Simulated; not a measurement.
Run report: ThS, phonon calculation (part 1 of 2)

The run: phonon calculation of ThS (Fm-3m, 2 atoms in the cell). Method and program: DFT, PBEsol, all-electron LAPW, scalar-relativistic; harmonic phonons by finite displacements, no spin polarisation.

The structure derives from an entry of the Crystallography Open Database. It belongs to a series of runs on one base structure; here: volume scaled by 1.015. Figures and captions count atoms from 1; the log counts them from 0 in places.

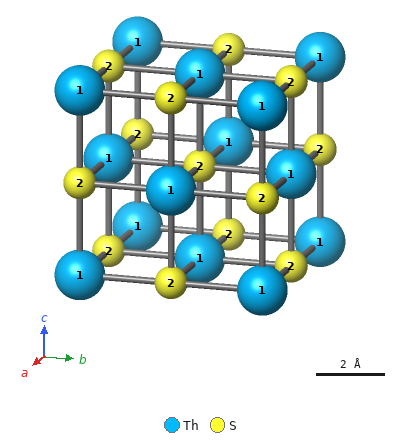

**Figure 1.** The structure as given in the input (ball-and-stick view of the cell 4 times as large as that of the calculation, set on its symmetry axes, seen slightly off an axis; atoms are numbered from 1 in the order of the input). An atom can appear more than once, as a periodic image. Near neighbours in the periodic cell (some may lie outside the picture): Th has 6 S at 2.86 Å; S has 6 Th at 2.86 Å.

**The input**
```yaml
crystal:
  lattice:
    - [0.0, 2.85513456102, 2.85513456102]
    - [2.85513456102, 0.0, 2.85513456102]
    - [2.85513456102, 2.85513456102, 0.0]
  atoms:
    - { symbol: Th, position: [0.0, 0.0, 0.0] }
    - { symbol: S, position: [0.5, 0.5, 0.5] }
kpoints:
  mp_grid: { grid: [12, 12, 12] }
scf:
  occupations: { method: fermi_dirac, width: 0.08 }
hamiltonian:
  xc: pbesol
  pseudopotentials: { kind: all_electron, lapw: { basis_error: 0.001 } }
phonons:
  qmesh: [2, 2, 2]
  qpath:
    path:
      - [0.0, 0.0, 0.0]
      - [0.5, 0.0, 0.5]
      - [0.625, 0.25, 0.625]
      - [0.375, 0.375, 0.75]
      - [0.0, 0.0, 0.0]
      - [0.5, 0.5, 0.5]
      - [0.5, 0.25, 0.75]
      - [0.5, 0.0, 0.5]
    npoints: 6
  temperatures: { t_min: 0, t_max: 1000, t_step: 100 }
```

Run as:
```bash
dft run input.yaml --threads 1 --pin off --max-ram 3072MiB --backend cpu --events-out ev --progress --plain --runs-dir out
```

**Log**
```
LAPW: plane waves up to 7.097 Å⁻¹, error target 1.0e-3 eV per atom; small_component_spin mean_spin; S in spheres of 1.254 Å, 14 of its electrons in bands, Dirac shells []; Th in spheres of 1.516 Å, 30 of its electrons in bands, Dirac shells [] (how accurate: hamiltonian.pseudopotentials.lapw.basis_error, Limitations)
Engine: dft, x86_64-unknown-linux-gnu
Pseudopotentials: kind: all_electron
Pseudopotential: Th, LAPW, valence charge 30, lapw/all_electron/scalar/gaussian/Th, Koelling and Harmon's equation, gaussian nucleus
Pseudopotential: S, LAPW, valence charge 14, lapw/all_electron/scalar/gaussian/S, Koelling and Harmon's equation, gaussian nucleus
Functional definition: PBEsol
  exchange = pbesol_x
  correlation = pbesol_c
Crystal: 4 atoms, lattice volume = 93.098 Å³
Basis set: ecut = 191.91812709844666 eV, 569 PW (Γ), FFT grids on a1, a2, −a1+a2+a3, exchange–correlation at level 2
Bands: 54, of which v1, the nominal top of the filled ones, is band 44 counted from 1 (43 counted from 0)
Symmetry: 32 space group operations
k-points: 100 of 864
Non-local potential: Th, projectors of the file, none
Non-local potential: S, projectors of the file, none
Initial density: superposition of atomic densities (chi_scale 0.1, normalization cell, long waves kept (reshape's long-wave potential 0.00 eV rms))
Initial wavefunctions: plane waves of lowest kinetic energy (no species holds an atomic orbital)
Functional: x = pbesol(κ = 0.804, μ = 0.12345679012345678), c = pbesol(β = 0.046)
iter 1 solved again at ethr=4.70e-4 eV; its pass at ethr=1.00e-1 eV (dr2=4.14e-1 eV) is discarded
SCF iter   1: F=—  HF=-1459949.633625 eV  |F-HF|=—  |Δ(HF+E_count)|=         —  Δρ=1.58e-2  dr2=4.14e-1  ethr=4.70e-4  ⟨swp⟩=2.5  Hψ=35876  notcnv=0
preconditioner: auto → Kerker (q_TF=auto, 2.703 Å⁻¹)  [metal: Δε(μ)=0.071 eV  Ē_g=11.954 eV  σ=0.080 eV  W_gap=0.21  n_scr=36 (ndim 8)  ℏωp=21.8 eV  f_vac=0.000  D(μ)=2.24/eV (n_scr^D=14)]
SCF iter   2: F=—  HF=-1459949.510276 eV  |F-HF|=—  |Δ(HF+E_count)|=   1.23e-1  Δρ=1.24e-2  dr2=2.96e-1  ethr=4.70e-4  ⟨swp⟩=2.9  Hψ=17691  notcnv=0
SCF iter   3: F=—  HF=-1459949.449494 eV  |F-HF|=—  |Δ(HF+E_count)|=   6.08e-2  Δρ=5.53e-3  dr2=5.82e-2  ethr=3.36e-4  ⟨swp⟩=2.0  Hψ=17141  notcnv=0
SCF iter   4: F=—  HF=-1459949.442387 eV  |F-HF|=—  |Δ(HF+E_count)|=   7.11e-3  Δρ=3.09e-3  dr2=1.99e-2  ethr=6.61e-5  ⟨swp⟩=2.0  Hψ=16639  notcnv=0
iter 5 solved again at ethr=5.10e-7 eV; its pass at ethr=2.26e-5 eV (dr2=4.48e-4 eV) is discarded
SCF iter   5: F=—  HF=-1459949.440296 eV  |F-HF|=—  |Δ(HF+E_count)|=         —  Δρ=7.21e-4  dr2=4.58e-4  ethr=5.10e-7  ⟨swp⟩=2.9  Hψ=28155  notcnv=0
the basis was enlarged: its passes take 218.3 KiB over the memory plan, 1 of 1 planned eigensolver slots
SCF iter   6: F=—  HF=-1459949.439793 eV  |F-HF|=—  |Δ(HF+E_count)|=   5.03e-4  Δρ=1.95e-4  dr2=4.66e-5  ethr=5.10e-7  ⟨swp⟩=3.0  Hψ=17406  notcnv=0
SCF iter   7: F=—  HF=-1459949.439793 eV  |F-HF|=—  |Δ(HF+E_count)|=   1.76e-7  Δρ=5.88e-5  dr2=3.78e-6  ethr=5.30e-8  ⟨swp⟩=2.0  Hψ=16633  notcnv=0
SCF iter   8: F=—  HF=-1459949.439792 eV  |F-HF|=—  |Δ(HF+E_count)|=   1.49e-6  Δρ=2.28e-5  dr2=7.72e-7  ethr=4.30e-9  ⟨swp⟩=2.0  Hψ=16634  notcnv=0
SCF iter   9: F=—  HF=-1459949.439791 eV  |F-HF|=—  |Δ(HF+E_count)|=   1.61e-7  Δρ=9.16e-6  dr2=1.24e-7  ethr=8.77e-10  ⟨swp⟩=2.9  Hψ=17096  notcnv=0
SCF iter  10: F=—  HF=-1459949.439791 eV  |F-HF|=—  |Δ(HF+E_count)|=   1.14e-8  Δρ=2.80e-6  dr2=1.43e-8  ethr=1.41e-10  ⟨swp⟩=2.6  Hψ=16720  notcnv=0
SCF iter  11: F=—  HF=-1459949.439791 eV  |F-HF|=—  |Δ(HF+E_count)|=   2.79e-9  Δρ=7.88e-7  dr2=1.02e-9  ethr=1.63e-11  ⟨swp⟩=2.1  Hψ=16646  notcnv=0
SCF iter  12: F=-1459949.439791 eV  HF=-1459949.439791 eV  |F-HF|=2.33e-10  |Δ(HF+E_count)|=  4.66e-10  Δρ=1.14e-7  dr2=1.19e-11  ethr=9.75e-12 (applied; sched 1.16e-12)  ⟨swp⟩=2.0  Hψ=16633  notcnv=0
SCF 1 converged in 12 iterations: F = -1459949.439791 eV  dr2 = 1.19e-11
phonons: the bands overlap, so this run is a metal and interpolates without the dipole-dipole term. If the crystal is really an insulator or semiconductor, its LO-TO splitting is missing
Symmetry: 2 space group operations
k-points: 242 of 864 (time reversal used)
Initial density: handed on by an earlier stage of this run
Initial wavefunctions: plane waves of lowest kinetic energy (no species holds an atomic orbital; no wavefunctions were taken with the density)
iter 1 solved again at ethr=2.83e-7 eV; its pass at ethr=1.00e-1 eV (dr2=2.49e-4 eV) is discarded
SCF iter   1: F=—  HF=-1459949.439415 eV  |F-HF|=—  |Δ(HF+E_count)|=         —  Δρ=2.92e-4  dr2=2.43e-4  ethr=2.83e-7  ⟨swp⟩=4.9  Hψ=105943  notcnv=0
preconditioner: auto → Kerker (q_TF=auto, 2.703 Å⁻¹)  [metal: Δε(μ)=0.041 eV  Ē_g=11.993 eV  σ=0.080 eV  W_gap=0.13  n_scr=36 (ndim 8)  ℏωp=21.8 eV  f_vac=0.000  D(μ)=2.09/eV (n_scr^D=14)]
SCF iter   2: F=—  HF=-1459949.439372 eV  |F-HF|=—  |Δ(HF+E_count)|=   4.25e-5  Δρ=1.77e-4  dr2=1.04e-4  ethr=2.76e-7  ⟨swp⟩=2.0  Hψ=40249  notcnv=0
iter 3 solved again at ethr=1.15e-8 eV; its pass at ethr=1.18e-7 eV (dr2=1.01e-5 eV) is discarded
SCF iter   3: F=—  HF=-1459949.439351 eV  |F-HF|=—  |Δ(HF+E_count)|=   2.17e-5  Δρ=4.85e-5  dr2=1.00e-5  ethr=1.15e-8  ⟨swp⟩=2.0  Hψ=67679  notcnv=0
SCF iter   4: F=—  HF=-1459949.439347 eV  |F-HF|=—  |Δ(HF+E_count)|=   4.08e-6  Δρ=1.45e-5  dr2=8.29e-7  ethr=1.14e-8  ⟨swp⟩=3.0  Hψ=41667  notcnv=0
SCF iter   5: F=—  HF=-1459949.439346 eV  |F-HF|=—  |Δ(HF+E_count)|=   4.07e-7  Δρ=7.92e-6  dr2=9.68e-8  ethr=9.42e-10  ⟨swp⟩=2.9  Hψ=40746  notcnv=0
SCF iter   6: F=—  HF=-1459949.439346 eV  |F-HF|=—  |Δ(HF+E_count)|=   3.49e-9  Δρ=4.50e-6  dr2=3.70e-8  ethr=1.10e-10  ⟨swp⟩=2.8  Hψ=40618  notcnv=0
SCF iter   7: F=—  HF=-1459949.439346 eV  |F-HF|=—  |Δ(HF+E_count)|=   1.02e-8  Δρ=1.56e-6  dr2=3.78e-9  ethr=4.20e-11  ⟨swp⟩=2.3  Hψ=40367  notcnv=0
SCF iter   8: F=-1459949.439346 eV  HF=-1459949.439346 eV  |F-HF|=4.66e-10  |Δ(HF+E_count)|=  4.66e-10  Δρ=3.60e-7  dr2=1.91e-10  ethr=9.75e-12 (applied; sched 4.29e-12)  ⟨swp⟩=2.0  Hψ=40249  notcnv=0
SCF 2 converged in 8 iterations: F = -1459949.439346 eV  dr2 = 1.91e-10
iter 1 solved again at ethr=3.36e-7 eV; its pass at ethr=1.00e-1 eV (dr2=2.96e-4 eV) is discarded
SCF iter   1: F=—  HF=-1459949.439489 eV  |F-HF|=—  |Δ(HF+E_count)|=         —  Δρ=3.65e-4  dr2=2.90e-4  ethr=3.36e-7  ⟨swp⟩=4.8  Hψ=105289  notcnv=0
SCF iter   2: F=—  HF=-1459949.439424 eV  |F-HF|=—  |Δ(HF+E_count)|=   6.53e-5  Δρ=2.23e-4  dr2=1.10e-4  ethr=3.29e-7  ⟨swp⟩=2.0  Hψ=40257  notcnv=0
iter 3 solved again at ethr=1.11e-8 eV; its pass at ethr=1.25e-7 eV (dr2=9.72e-6 eV) is discarded
SCF iter   3: F=—  HF=-1459949.439394 eV  |F-HF|=—  |Δ(HF+E_count)|=   2.96e-5  Δρ=6.49e-5  dr2=9.71e-6  ethr=1.11e-8  ⟨swp⟩=2.0  Hψ=68251  notcnv=0
SCF iter   4: F=—  HF=-1459949.439389 eV  |F-HF|=—  |Δ(HF+E_count)|=   4.53e-6  Δρ=8.72e-6  dr2=8.49e-8  ethr=1.10e-8  ⟨swp⟩=3.0  Hψ=42025  notcnv=0
SCF iter   5: F=—  HF=-1459949.439389 eV  |F-HF|=—  |Δ(HF+E_count)|=   1.77e-8  Δρ=4.14e-6  dr2=1.75e-8  ethr=9.65e-11  ⟨swp⟩=2.8  Hψ=40598  notcnv=0
SCF iter   6: F=—  HF=-1459949.439389 eV  |F-HF|=—  |Δ(HF+E_count)|=   8.38e-9  Δρ=1.85e-6  dr2=4.03e-9  ethr=1.99e-11  ⟨swp⟩=2.4  Hψ=40370  notcnv=0
SCF iter   7: F=—  HF=-1459949.439389 eV  |F-HF|=—  |Δ(HF+E_count)|=    0.00e0  Δρ=7.67e-7  dr2=1.50e-9  ethr=1.00e-11 (applied; sched 4.59e-12)  ⟨swp⟩=2.5  Hψ=40410  notcnv=0
SCF iter   8: F=-1459949.439389 eV  HF=-1459949.439389 eV  |F-HF|=6.98e-10  |Δ(HF+E_count)|=   1.86e-9  Δρ=2.47e-7  dr2=6.74e-11  ethr=9.75e-12 (applied; sched 1.71e-12)  ⟨swp⟩=2.1  Hψ=40263  notcnv=0
SCF 3 converged in 8 iterations: F = -1459949.439389 eV  dr2 = 6.74e-11
Basis set: ecut = 191.91812709844666 eV, 555 PW (Γ), FFT grids on a1, a2, −a2+a3, exchange–correlation at level 2
Symmetry: 24 space group operations
k-points: 98 of 864
iter 1 solved again at ethr=4.70e-4 eV; its pass at ethr=1.00e-1 eV (dr2=4.14e-1 eV) is discarded
SCF iter   1: F=—  HF=-1459949.633634 eV  |F-HF|=—  |Δ(HF+E_count)|=         —  Δρ=1.58e-2  dr2=4.14e-1  ethr=4.70e-4  ⟨swp⟩=2.4  Hψ=35020  notcnv=0
preconditioner: auto → Kerker (q_TF=auto, 2.703 Å⁻¹)  [metal: Δε(μ)=0.071 eV  Ē_g=11.954 eV  σ=0.080 eV  W_gap=0.21  n_scr=28 (ndim 8)  ℏωp=21.8 eV  f_vac=0.000  D(μ)=2.24/eV (n_scr^D=16)]
SCF iter   2: F=—  HF=-1459949.510281 eV  |F-HF|=—  |Δ(HF+E_count)|=   1.23e-1  Δρ=1.24e-2  dr2=2.96e-1  ethr=4.70e-4  ⟨swp⟩=3.0  Hψ=17353  notcnv=0
SCF iter   3: F=—  HF=-1459949.449492 eV  |F-HF|=—  |Δ(HF+E_count)|=   6.08e-2  Δρ=5.52e-3  dr2=5.81e-2  ethr=3.36e-4  ⟨swp⟩=2.0  Hψ=16813  notcnv=0
SCF iter   4: F=—  HF=-1459949.442390 eV  |F-HF|=—  |Δ(HF+E_count)|=   7.10e-3  Δρ=3.09e-3  dr2=1.99e-2  ethr=6.61e-5  ⟨swp⟩=2.0  Hψ=16314  notcnv=0
iter 5 solved again at ethr=5.09e-7 eV; its pass at ethr=2.26e-5 eV (dr2=4.48e-4 eV) is discarded
SCF iter   5: F=—  HF=-1459949.440299 eV  |F-HF|=—  |Δ(HF+E_count)|=         —  Δρ=7.21e-4  dr2=4.58e-4  ethr=5.09e-7  ⟨swp⟩=2.9  Hψ=27631  notcnv=0
the basis was enlarged: its passes take 218.3 KiB over the memory plan, 1 of 1 planned eigensolver slots
SCF iter   6: F=—  HF=-1459949.439796 eV  |F-HF|=—  |Δ(HF+E_count)|=   5.03e-4  Δρ=1.95e-4  dr2=4.66e-5  ethr=5.09e-7  ⟨swp⟩=3.0  Hψ=17080  notcnv=0
SCF iter   7: F=—  HF=-1459949.439793 eV  |F-HF|=—  |Δ(HF+E_count)|=   2.98e-6  Δρ=5.87e-5  dr2=3.76e-6  ethr=5.30e-8  ⟨swp⟩=2.0  Hψ=16311  notcnv=0
SCF iter   8: F=—  HF=-1459949.439792 eV  |F-HF|=—  |Δ(HF+E_count)|=   1.48e-6  Δρ=2.28e-5  dr2=7.69e-7  ethr=4.28e-9  ⟨swp⟩=2.1  Hψ=16322  notcnv=0
SCF iter   9: F=—  HF=-1459949.439791 eV  |F-HF|=—  |Δ(HF+E_count)|=   1.60e-7  Δρ=9.15e-6  dr2=1.24e-7  ethr=8.74e-10  ⟨swp⟩=3.0  Hψ=16793  notcnv=0
SCF iter  10: F=—  HF=-1459949.439791 eV  |F-HF|=—  |Δ(HF+E_count)|=   1.44e-8  Δρ=2.79e-6  dr2=1.42e-8  ethr=1.40e-10  ⟨swp⟩=2.8  Hψ=16414  notcnv=0
SCF iter  11: F=—  HF=-1459949.439791 eV  |F-HF|=—  |Δ(HF+E_count)|=   2.10e-9  Δρ=7.83e-7  dr2=1.00e-9  ethr=1.62e-11  ⟨swp⟩=2.2  Hψ=16338  notcnv=0
SCF iter  12: F=-1459949.439791 eV  HF=-1459949.439791 eV  |F-HF|=2.33e-9  |Δ(HF+E_count)|=   1.16e-9  Δρ=1.14e-7  dr2=1.21e-11  ethr=9.75e-12 (applied; sched 1.14e-12)  ⟨swp⟩=2.0  Hψ=16311  notcnv=0
SCF 4 converged in 12 iterations: F = -1459949.439791 eV  dr2 = 1.21e-11
iter 1 solved again at ethr=2.61e-7 eV; its pass at ethr=1.00e-1 eV (dr2=2.30e-4 eV) is discarded
```

The PBEsol phonon run behind this took 15 min (wall time) on one thread of Intel Xeon Platinum 8375C (Ice Lake), with a peak memory of 1.5 GiB. The host was shared with other jobs. The program was a development build.
